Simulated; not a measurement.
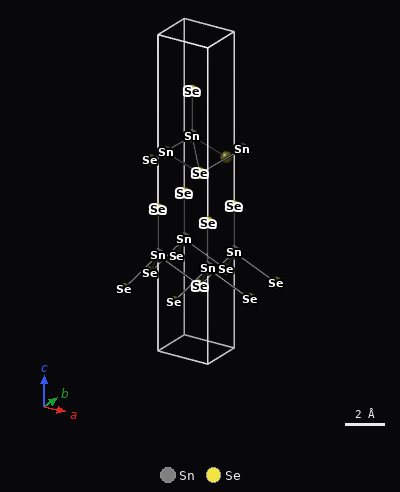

Figure 1. The structure (ball-and-stick view of the cell of the calculation, with the vacuum cut short, seen slightly off an axis; neighbours outside the cell are drawn fainter). An atom can appear more than once, as a periodic image. Near neighbours in the periodic cell (some may lie outside the picture): Sn has 4 Se at 2.41 to 2.74 Å; Se has 1 Sn at 2.41 to 2.45 Å; Se has 3 Sn at 2.73 to 2.74 Å.

# SnSe2: band-structure calculation

- system: SnSe2 (6 atoms in the cell)
- method: DFT PBE+D3(BJ), scalar-relativistic, plane waves, PAW, no spin polarisation

The structure was made by a generator, so it may or may not be a known phase.

### The program's output
```
scf.n_extra_bands = 15 over 46 filled bands (N_el = 92.0): the run solves 61 bands
Engine: dft, aarch64-unknown-linux-gnu
Pseudopotentials: kind: paw
Pseudopotential: Sn, paw, valence charge 14, recommended cutoff 420 eV (normal), Sn.paw
Pseudopotential: Se, paw, valence charge 16, recommended cutoff 420 eV (normal), Se.paw
Functional definition: PBE
  parameter kappa = 0.804
  parameter beta = 0.06672455060314922
  exchange = pbe_x(kappa = kappa, mu = beta*pi^2/3)
  correlation = pbe_c(beta = beta)
Crystal: 6 atoms, lattice volume = 625.664 Å³
Basis set: ecut = 420 eV, 12305 PW (Γ), exchange–correlation on 54×54×600 points (8 copies of the dense FFT grid, shifted against one another)
Bands: 61, of which v1, the nominal top of the filled ones, is band 46 counted from 1 (45 counted from 0)
Symmetry: 6 space group operations
Space group: P3m1 (ITA 156), of the structure as read, at distance tolerance 8.6e-5 Å
k-points: 19 of 144 (time reversal used)
Non-local potential: Sn, projectors of the file, l = 0: 2, l = 1: 2, l = 2: 2, l = 3: 2
Non-local potential: Se, projectors of the file, l = 0: 2, l = 1: 2, l = 2: 3, l = 3: 1
PAW form: soft (Blöchl's): semilocal exchange-correlation on the pseudo side does not see the compensation charge
PAW one-centre angular grid: Sn, 590 points (default); XC on 64 Gauss nodes
PAW one-centre angular grid: Se, 590 points (default); XC on 64 Gauss nodes
Initial density: superposition of atomic densities (neutral atoms: chi_scale 0, normalization atom), corrected by the library's trained network
Initial wavefunctions: pseudopotential atomic-orbital guess
Functional: x = pbe(κ = 0.804, μ = 0.2195149727645171), c = pbe(β = 0.06672455060314922)
SCF iter   1: F=—  HF=-33926.255325 eV  |F-HF|=—  |Δ(HF+E_count)|=         —  Δρ=1.75e-3  dr2=2.03e-1  ethr=1.77e-3  ⟨swp⟩=12.1  Hψ=6649  notcnv=0  defer=79
preconditioner: auto → LDOS  [metal: Δε(μ)=0.041 eV  Ē_g=10.243 eV  σ=0.100 eV  W_gap=0.22  n_scr=94 (ndim 8)  ℏωp=8.4 eV  f_vac=0.705  D(μ)=3.56/eV (n_scr^D=14)  β→1.0]
SCF iter   2: F=—  HF=-33926.246576 eV  |F-HF|=—  |Δ(HF+E_count)|=   8.75e-3  Δρ=1.30e-3  dr2=3.83e-2  ethr=2.20e-4  ⟨swp⟩=2.5  Hψ=1988  notcnv=0  defer=135
SCF iter   3: F=—  HF=-33926.241019 eV  |F-HF|=—  |Δ(HF+E_count)|=   5.56e-3  Δρ=4.79e-4  dr2=4.84e-3  ethr=4.17e-5  ⟨swp⟩=2.9  Hψ=1788  notcnv=0  defer=135
SCF iter   4: F=—  HF=-33926.240025 eV  |F-HF|=—  |Δ(HF+E_count)|=   9.95e-4  Δρ=7.33e-5  dr2=6.47e-5  ethr=5.26e-6  ⟨swp⟩=2.9  Hψ=1811  notcnv=0  defer=135
SCF iter   5: F=—  HF=-33926.240129 eV  |F-HF|=—  |Δ(HF+E_count)|=   1.04e-4  Δρ=3.64e-5  dr2=1.11e-5  ethr=7.03e-8  ⟨swp⟩=2.9  Hψ=1940  notcnv=0  defer=135
SCF iter   6: F=—  HF=-33926.240144 eV  |F-HF|=—  |Δ(HF+E_count)|=   1.43e-5  Δρ=1.18e-5  dr2=1.54e-6  ethr=1.20e-8  ⟨swp⟩=2.9  Hψ=1832  notcnv=0  defer=135
iter 7 met the thresholds in force, and the SCF goes on: an eigenvalue changes by 11.90 meV, over its tolerance of 10.00 meV (output.eigenvalues, Limitations)
SCF iter   7: F=-33926.240144 eV  HF=-33926.240144 eV  |F-HF|=2.43e-7  |Δ(HF+E_count)|=   2.87e-7  Δρ=2.88e-6  dr2=5.40e-8  ethr=1.09e-10  ⟨swp⟩=27.7  Hψ=12929  notcnv=0
SCF iter   8: F=-33926.240144 eV  HF=-33926.240144 eV  |F-HF|=3.69e-8  |Δ(HF+E_count)|=   2.21e-7  Δρ=8.92e-7  dr2=9.94e-9  ethr=5.87e-11  ⟨swp⟩=14.4  Hψ=8238  notcnv=0
SCF 1 converged in 8 iterations: F = -33926.240144 eV  dr2 = 9.94e-9
  greatest PAW one-centre occupation: 1.000 electrons in one spin orbital (limit 2), on the Se atom at site 5 (counted from 0), in its partial waves of l = 2
```

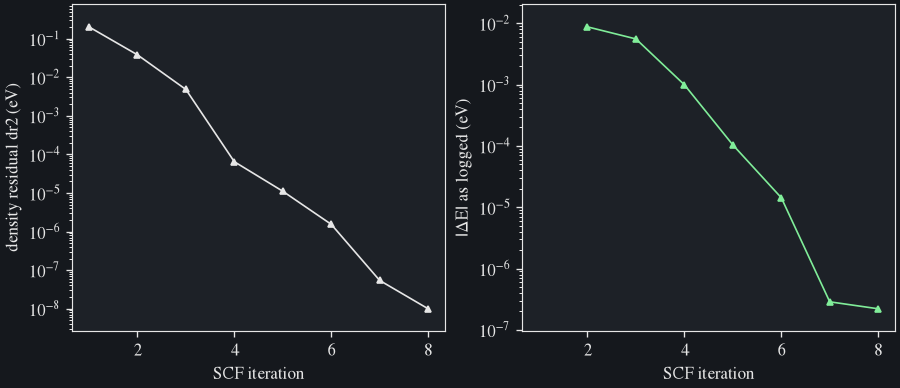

Figure 2. Convergence of the self-consistent field: density residual dr2 and size of the energy change against the SCF iteration. The residual falls at every step.

```
NSCF: frozen V_eff on 43 k-points
NSCF: frozen V_eff on 27 k-points
WARN: The output density's exchange-correlation potential varies sharply where the density is thin. Do not read a vacuum level from v_tot or v_xc, or from such a field of the output density. On a cell that repeats whose density bears no net charge and no dipole along the vacuum's axis use v_es (v_loc + v_h of the components); under efield.dipole_correction with no amplitude use v_es + v_field, which holds any external_charges[].barrier, or the levels of the report's work_function block, which leave it out; under a non-zero efield.amplitude the vacuum is tilted and has no level; on a cell that repeats and bears such a dipole with no correction it is tilted too, and efield.dipole_correction with no amplitude gives each side of its ramp a level where efield: is served; in a cell that repeats whose density bears a net charge (total_charge, or a fill off its count) it is curved and has none; of a slab under crystal.periodic whose density bears no net charge use v_es, which has a level on each side, short of where the two are joined; of another it falls or rises all the way out and has none; of a slab beside external_charges read slab_vacuum_level instead, which it has where they leave it neutral. The grid or the basis barely resolves most such structure, and the values can differ between equally converged runs; as a rule a tighter scf.convergence.dr2_threshold does not remove it. Where the density itself ripples (under the LDA too) a higher basis.ecutwfc lessens it. The files hold the spikes' plane waves up to the density's cutoff. Files: v_tot_of_output_density and the like, and their columns of v_z.tsv (output.write_potential); v_xc_of_output_density and the like, and their columns of v_comp_z.tsv (output.write_potential_components). Measured: with its Gaussian average of σ = 0.25 Å subtracted twice, the exchange-correlation potential is over 0.1 eV at 1 of the grid points where the equally averaged density (valence and model cores) is under 1e-3 e/Å³, and 0.115 eV at the most among them, at an averaged density of 6.1e-10 e/Å³. The input density's (outcome.potential() and, of a run that writes arrays, v_tot and v_xc) is over 0.1 eV, so measured, at 4 points of its own thin density, 0.118 eV at the most. See output.write_potential in the manual, Limitations
SCF converged after 8 iterations
an eigenvalue changed by more than its tolerance at an iteration that met the thresholds in force, so the SCF went on 1 time: the last check found none over its tolerance
Free energy (F): -33926.240144 eV
Harris-Foulkes:  -33926.240144 eV  (|F-HF|=3.69e-8)
Internal energy: -33926.221132 eV  (E = F + TS)
E sigma→0 (E₀):  -33926.230638 eV
Entropy (-TS):   -0.019012 eV (-3.169 meV/atom)
Fermi energy:    -4.880755 eV
--- Per-component energies (eV) ---
  E_band       = -2988.394690
  E_kinetic    = 842.192616
  E_local      = -409028.075993  (includes V_loc(G=0)·N_el)
  E_nonlocal   = -2444.435756
  E_hartree    = 204031.429223
  E_xc         = -1177.739499
  E_vxc        = -579.142590  (∫ρ·V_xc dr)
  E_paw        = -15921.942727  (= ΣΔE_a)
  E_vpaw       = 158.222629  (= ΣTr[D̂ρ^β])
  E_aug_tail   = -0.002382  (compensation charges beyond the density's cutoff)
  E_ewald      = 189773.969171
  E_disp       = -1.615785  (pairwise vdW)
  E_smearing   = -0.019012  (= −TS)
  E_closure    = -0.000000  (closes the sum)
  Σ components = -33926.240144   (vs F -33926.240144, Δ=0.00e0)
--- Forces (eV/Å), atoms counted from 1 ---
  atom   1  Sn    -0.00000000    -0.00000000     0.00199955
  atom   2  Sn     0.00000000     0.00000000     0.00565604
  atom   3  Se    -0.00000000    -0.00000000    -0.00226973
  atom   4  Se     0.00000000     0.00000000     0.00054338
  atom   5  Se     0.00000000     0.00000000    -0.00607203
  atom   6  Se    -0.00000000    -0.00000000     0.00013258
  max |Σ_I F_I| component: 1.02e-5 eV/Å
--- 2D stress c σ (N/m, compression-positive) ---
       -0.005293      -0.000000       0.000000
       -0.000000      -0.005293       0.000000
        0.000000       0.000000       0.000000
  P = ½ c Tr σ = -0.0053 N/m
--- Band table (eV; the first three rows and the last of 19) ---
  k-point 0: bands = ["-53.4192", "-53.4192", "-53.4086", "-53.4086", "-53.3950", "-53.3950", "-53.3907", "-53.3885", "-53.3885", "-53.3770", "-52.1930", "-52.1173", "-52.1173", "-51.9185", "-51.9185", "-51.8822", "-51.8208", "-51.8208", "-51.6675", "-51.6675", "-27.2356", "-27.2299", "-27.2299", "-27.1579", "-27.1579", "-26.8650", "-26.8567", "-26.8567", "-26.7781", "-26.7781", "-19.4646", "-19.3272", "-17.3982", "-17.0039", "-12.3126", "-11.5038", "-8.2845", "-7.3717", "-7.3717", "-7.2841", "-7.2841", "-7.0998", "-5.6319", "-5.2364", "-5.2364", "-4.6929", "-4.6929", "-4.4885", "-2.0751 (-2.0751°)", "-2.0751 (-2.0751°)", "-1.8761 (-1.8761°)", "-1.5419 (-1.5419°)", "-1.4431 (-1.4431°)", "-1.4431 (-1.4431°)", "-0.9565 (-0.9606°)", "-0.0691", "0.3653", "0.6290", "1.1863", "1.2573", "1.3827"]
  k-point 1: bands = ["-53.4192", "-53.4192", "-53.4086", "-53.4086", "-53.3950", "-53.3950", "-53.3907", "-53.3885", "-53.3885", "-53.3770", "-52.1930", "-52.1173", "-52.1173", "-51.9185", "-51.9185", "-51.8822", "-51.8208", "-51.8208", "-51.6675", "-51.6674", "-27.2352", "-27.2302", "-27.2281", "-27.1593", "-27.1582", "-26.8643", "-26.8571", "-26.8548", "-26.7795", "-26.7783", "-19.4128", "-19.2781", "-17.3758", "-16.9885", "-12.2930", "-11.5374", "-8.3743", "-7.7935", "-7.6991", "-7.4666", "-7.3756", "-6.8989", "-5.6181", "-5.2442", "-5.1753", "-4.8755", "-4.7193", "-4.2141", "-2.3813 (-2.3813°)", "-1.9762 (-1.9762°)", "-1.8319 (-1.8319°)", "-1.6848 (-1.6848°)", "-1.3745 (-1.3745°)", "-1.1924 (-1.1925°)", "-0.8655 (-0.8693°)", "0.0159", "0.4848", "0.8275", "1.2356", "1.3518", "1.5710"]
  k-point 2: bands = ["-53.4192", "-53.4192", "-53.4086", "-53.4086", "-53.3950", "-53.3950", "-53.3906", "-53.3885", "-53.3885", "-53.3770", "-52.1929", "-52.1173", "-52.1173", "-51.9185", "-51.9185", "-51.8821", "-51.8208", "-51.8208", "-51.6675", "-51.6674", "-27.2365", "-27.2285", "-27.2231", "-27.1628", "-27.1588", "-26.8644", "-26.8567", "-26.8498", "-26.7832", "-26.7790", "-19.2634", "-19.1376", "-17.3160", "-16.9472", "-12.2598", "-11.6558", "-8.8594", "-8.4117", "-7.9866", "-7.7029", "-7.6006", "-7.0209", "-5.9387", "-5.4233", "-5.2933", "-4.7883", "-4.5831", "-4.0915", "-2.6806", "-2.2506 (-2.2506°)", "-1.7605 (-1.7605°)", "-1.2660 (-1.2660°)", "-1.2005 (-1.2005°)", "-0.8426 (-0.8429°)", "-0.6430 (-0.6454°)", "0.2384", "0.7135", "1.0850", "1.3011", "1.5966", "1.7053"]
  k-point 18: bands = ["-53.4191", "-53.4190", "-53.4085", "-53.4085", "-53.3950", "-53.3950", "-53.3905", "-53.3885", "-53.3885", "-53.3769", "-52.1928", "-52.1174", "-52.1174", "-51.9184", "-51.9184", "-51.8820", "-51.8208", "-51.8208", "-51.6673", "-51.6673", "-27.2353", "-27.2187", "-27.2117", "-27.1704", "-27.1680", "-26.8613", "-26.8483", "-26.8384", "-26.7917", "-26.7884", "-18.3162", "-18.2367", "-17.1846", "-16.7487", "-12.8033", "-12.4165", "-10.0527", "-9.9017", "-9.0484", "-8.5032", "-8.4773", "-8.2887", "-6.7764", "-6.5174", "-6.3379", "-5.6303", "-4.3022", "-3.9650", "-2.9436", "-2.5058", "-1.9085", "-0.9313", "0.4086", "0.7139", "1.5061", "1.6354 (1.6354°)", "2.4507 (2.4507°)", "2.6396 (2.6395°)", "2.6715 (2.6715°)", "2.9092", "3.3374"]
  ° read free of the cell's end (the report's vacuum.weakly_bound_levels)
--- Löwdin populations: 6 sites ---
  site symbol       q [e]
     0     Sn     13.4556
     1     Sn     13.4919
     2     Se     16.3121
     3     Se     16.2332
     4     Se     16.1959
     5     Se     16.0612
  spilling = 0.002719 (of n_electrons = 92.000000)
--- Bader charges: 6 sites ---
  site symbol  charge [e]  shift [e]
     0     Sn      0.9826     0.0013
     1     Sn      0.9459     0.0006
     2     Se     -0.4630     0.0005
     3     Se     -0.6281     0.0008
     4     Se     -0.3810     0.0001
     5     Se     -0.4564     0.0007
  estimated error of the sums over rays = 2.5e-4 e
```

### File bader_charges.tsv
```
# site	symbol	x_ang	y_ang	z_ang	partial_charge_e	electrons	volume_ang3	relative_density_drop	shared_charge_e	partial_wave_shift_e
# quadrature_error_electrons = 2.5e-4
0	Sn	0.0000	0.0000	8.9587	0.98262	49.01738	24.05	-	0.98262	0.00128
1	Sn	0.0000	2.3189	14.9635	0.94586	49.05414	23.97	-	0.94586	0.00061
2	Se	0.0000	0.0000	11.4047	-0.46295	34.46295	32.82	-	-0.46295	0.00049
3	Se	2.0082	1.1594	7.5166	-0.62814	34.62814	36.66	-	-0.62814	0.00079
4	Se	0.0000	2.3189	17.3722	-0.38097	34.38097	41.14	-	-0.38097	0.00007
5	Se	2.0082	1.1594	13.5028	-0.45642	34.45642	26.74	-	-0.45642	0.00068
```

### File populations.tsv
```
# site	symbol	l	j	q
# orbitals = lowdin
# n_electrons = 92.000000
# spilling = 0.002719
0	Sn	0_5S	-	1.511259
0	Sn	1_5P	-	1.949993
0	Sn	2_4D	-	9.994318
1	Sn	0_5S	-	1.444302
1	Sn	1_5P	-	2.053972
1	Sn	2_4D	-	9.993665
2	Se	0_4S	-	1.880523
2	Se	1_4P	-	4.431666
2	Se	2_3D	-	9.999871
3	Se	0_4S	-	1.842288
3	Se	1_4P	-	4.391100
3	Se	2_3D	-	9.999827
4	Se	0_4S	-	1.879955
4	Se	1_4P	-	4.316095
4	Se	2_3D	-	9.999880
5	Se	0_4S	-	1.868736
5	Se	1_4P	-	4.192616
5	Se	2_3D	-	9.999799
```

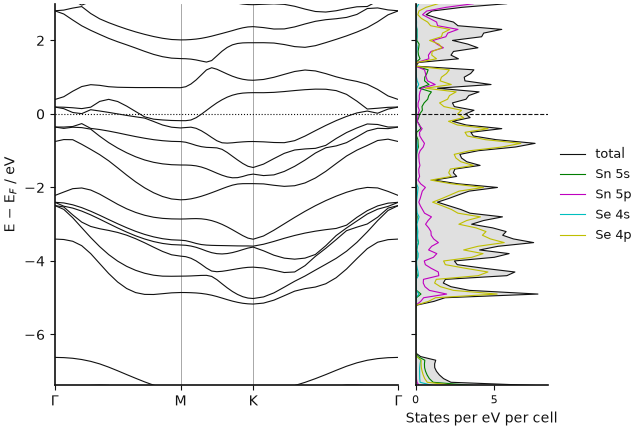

Figure 3. Band structure along Γ–M–K–Γ and density of states (projected on Löwdin-orthogonalised atomic shells), with energies from the Fermi level. Bands cross the Fermi level: a metal at this level of theory.

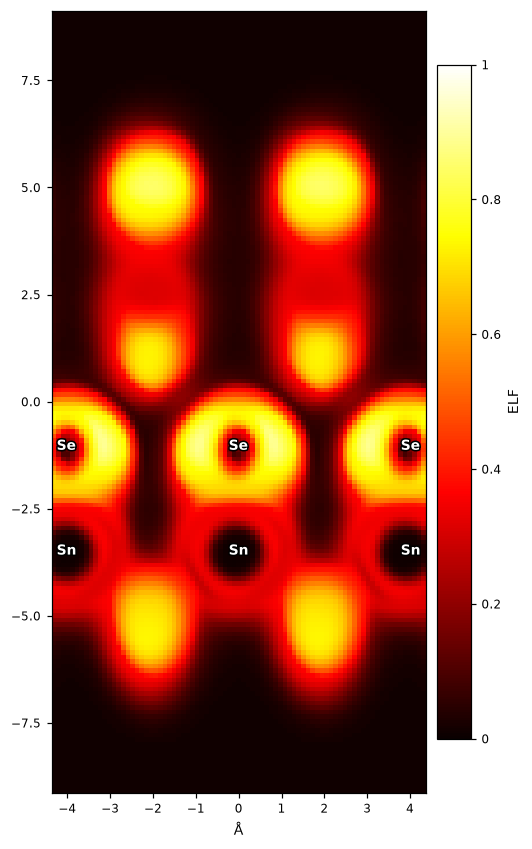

Figure 4. Electron localisation function on the (010) plane of the calculation cell, a cut from vacuum to vacuum. Atoms in the plane: Sn and Se. In a PAW calculation such maps are meaningful between the atoms, not at the nuclei.

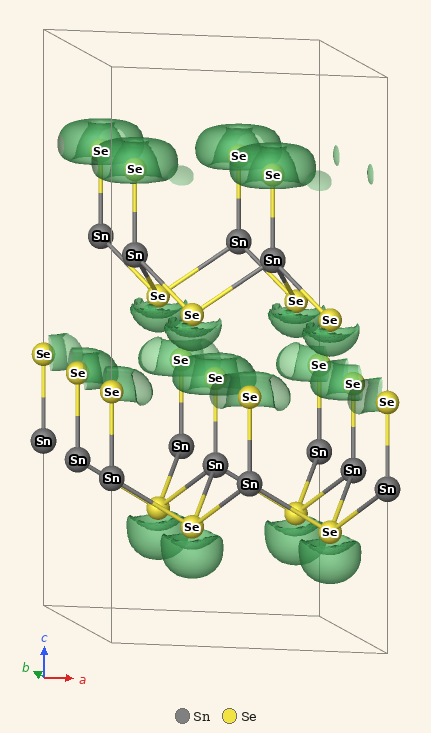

Figure 5. Isosurface of the ELF at 0.8 (green), seen slightly off an axis. Only the valence region is drawn (cores and ρ < 0.01 e/Å³ removed). Sticks mark near contacts. Along the contacts the grid gives the following. Sn–Se (2.41 Å): the ELF is about 0.55 at the midpoint. Sn–Se (2.73 Å): the ELF is about 0.55 at the midpoint; a polar contact without a shared pair, in a metal.

The run was set up as follows.

### Input
```yaml
crystal:
  lattice:
    - [4.0164429699, 0.0, 0.0]
    - [-2.008221485, 3.4783416448, 0.0]
    - [0.0, 0.0, 44.784494]
  atoms:
    - { symbol: Sn, position: [0.0, 0.0, 0.2000413249] }
    - { symbol: Sn, position: [0.3333333333, 0.6666666667, 0.3341226759] }
    - { symbol: Se, position: [0.0, 0.0, 0.2546582728] }
    - { symbol: Se, position: [0.6666666667, 0.3333333333, 0.1678397364] }
    - { symbol: Se, position: [0.3333333333, 0.6666666667, 0.3879058288] }
    - { symbol: Se, position: [0.6666666667, 0.3333333333, 0.301505588] }
  periodic: [true, true, false]
basis:
  ecutwfc: 420
kpoints:
  mp_grid: { grid: [12, 12, 1] }
  band_path:
    path:
      - [0.0, 0.0, 0.0]
      - [0.5, 0.0, 0.0]
      - [0.33333333, 0.33333333, 0.0]
      - [0.0, 0.0, 0.0]
    npoints: 14
hamiltonian:
  xc: pbe
  dispersion: d3bj
scf:
  occupations: { method: gaussian, width: 0.1 }
  n_extra_bands: 15
output:
  forces: true
  stress: true
  eigenvalues: true
  populations: true
  dos: { projected: true, de: 0.02, nscf_kmesh: { grid: [15, 15, 1] } }
  bader: true
  write_density: true
  write_potential: true
  elf: true
  volumetric_format: npy
```

Run as:
```bash
dft run input.yaml --threads 1 --pin off --max-ram 2560MiB --backend cpu --events-out ev --progress --plain --runs-dir out
```

### Key numbers

- outcome: converged
- electrons treated: 92
- free energy: −33926.2401 eV
- Fermi energy: −4.881 eV
- gap on the k-point mesh: none (metallic)
- largest force (length of the vector): 0.006 eV/Å
- hardware: 1 thread of Arm Neoverse N1, 54 GiB of memory available, shared host
- wall time: 12 min
- peak memory: 1.3 GiB

Warnings of the run: the exchange-correlation potential is rough where the density is thin.
